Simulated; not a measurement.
Redistribution: C3H7Br + C2H3I → C3H7I + C2H3Br

Species: C3H7Br (2-bromopropane) `CC(C)Br`, singlet; C2H3I (vinyl iodide) `C=CI`, singlet; C3H7I (2-iodopropane) `CC(C)I`, singlet; C2H3Br (vinyl bromide) `C=CBr`, singlet. The partners trade Br for I; both sit on C, so the bond types are kept.

Shapes, held fixed at every level: PBE0-D4/def2-TZVP. Programs: an electronic-structure code. The zero-point and thermal change to 298 K, harmonic and unscaled (PBE0-D4/def2-TZVP), is 0.0 kJ/mol.

**The experiment to reproduce.** Tabulated heats of formation (Active Thermochemical Tables, CRC Handbook of Chemistry and Physics): C3H7Br -99.4 (CRC); C2H3I +130.6 (ATcT); C3H7I -40.3 (CRC); C2H3Br +73.7 (ATcT) kJ/mol, which give ΔH(298 K) = +2.2 kJ/mol.

```csv
level,kind,ΔH (kJ/mol),computed − measured
HF/def2-SVP,Hartree–Fock,+2.4,+0.2
HF/def2-TZVPP,Hartree–Fock,+4.5,+2.3
SPW92/def2-TZVPP,LDA,-0.2,-2.4
B3LYP-D4/def2-TZVPP,global hybrid,+1.0,-1.2
BHLYP-D4/def2-TZVPP,global hybrid,+1.7,-0.4
r2SCAN0-D4/def2-TZVPP,global hybrid,+1.2,-1.0
CCSD(T)/def2-TZVPP,coupled cluster or CI,+1.5,-0.7
```

All levels lie within 4 kJ/mol, near the uncertainty of the heats themselves, so they can't be ranked here. The heats of C3H7Br, C3H7I come from older tables and can be uncertain by 10 kJ/mol or more. For atoms past krypton def2 sets carry core potentials with scalar relativity. Relativity is left out for Br unless named. Correlated rows may include outer-core shells of Br, I, which these sets cover unevenly.

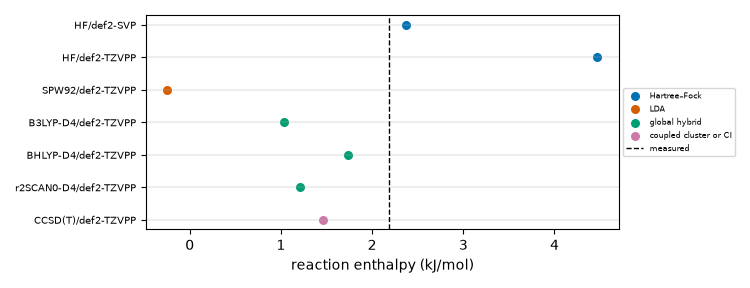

The values of the table, level by level.

Cost: 28 timed runs behind this (inputs of 6 to 11 atoms) took 0.5 s to 3.1 min of wall time each (median 3.4 s), on 4 threads of Arm Neoverse V1 or Arm Neoverse V2. Of these: BHLYP-D4/def2-TZVPP single point (4 runs), 1.1 to 3.2 s each; r2SCAN0-D4/def2-TZVPP single point (4 runs), 2 to 5.5 s each; CCSD(T)/def2-SVP single point (4 runs), 1.1 to 7.5 s each; CCSD(T)/def2-TZVPP single point (4 runs), 15 s to 3.1 min each. This isn't a like-for-like benchmark. The hosts were shared, and the program was a development build.
